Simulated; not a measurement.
# NbBiF: the cost of one run

Computed with an electronic-structure code (DFT PBE, scalar-relativistic, plane waves, PAW, unless a step's input says otherwise).

1 further run of the same task is left out (set aside as unsound or not needed).

### Step 1. The starting structure

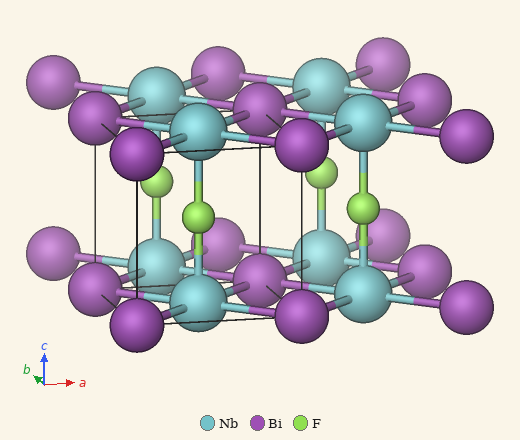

Start, viewed slightly off an axis; niobium teal, bismuth purple, fluorine green. 2×2×1 cells are drawn. Atoms on the faces are drawn again on the opposite ones.

As a file:

```cif
data_structure
_symmetry_space_group_name_H-M 'P 1'
_symmetry_Int_Tables_number 1
_cell_length_a 3.7483
_cell_length_b 3.7873
_cell_length_c 3.8663
_cell_angle_alpha 90.000
_cell_angle_beta 90.000
_cell_angle_gamma 90.000
_cell_volume 54.89
loop_
_atom_site_label
_atom_site_type_symbol
_atom_site_fract_x
_atom_site_fract_y
_atom_site_fract_z
_atom_site_occupancy
Nb1 Nb 0.50000 0.50000 0.00000 1
Bi1 Bi 0.00000 0.00000 0.00000 1
F1 F 0.50000 0.50000 0.50000 1
```

Recipe of the guess: species swapped into a database cell of ErCoC (Pmmm, No. 47), with Bi on the Er sites, F on the Co sites and Nb on the C sites. Its size is a rough estimate.

### Step 2. A first look at the guess

Contents of input.yaml:

```yaml
crystal:
  lattice:
    - [3.74829957, 0.0, 0.0]
    - [0.0, 3.78730134, 0.0]
    - [0.0, 0.0, 3.86632288]
  atoms:
    - { symbol: Nb, position: [0.5, 0.5, 0.0] }
    - { symbol: Bi, position: [0.0, 0.0, 0.0] }
    - { symbol: F, position: [0.5, 0.5, 0.5] }
basis:
  ecutwfc: 420
kpoints:
  mp_grid: { grid: [4, 4, 4] }
hamiltonian:
  xc: pbe
scf:
  occupations: { method: gaussian, width: 0.1 }
  lower_state_search: "off"
output:
  forces: true
  stress: true
  eigenvalues: true
```

The run is started by

```
$ dft run input.yaml --threads 1 --pin off --max-ram 2560MiB --backend cpu --events-out ev --progress --plain --runs-dir out
```

**Question.** How long does this run take on 1 thread of Arm Neoverse V2, shared host, and how much memory does it need?

About 1.8 s, with a peak of 0.33 GiB.
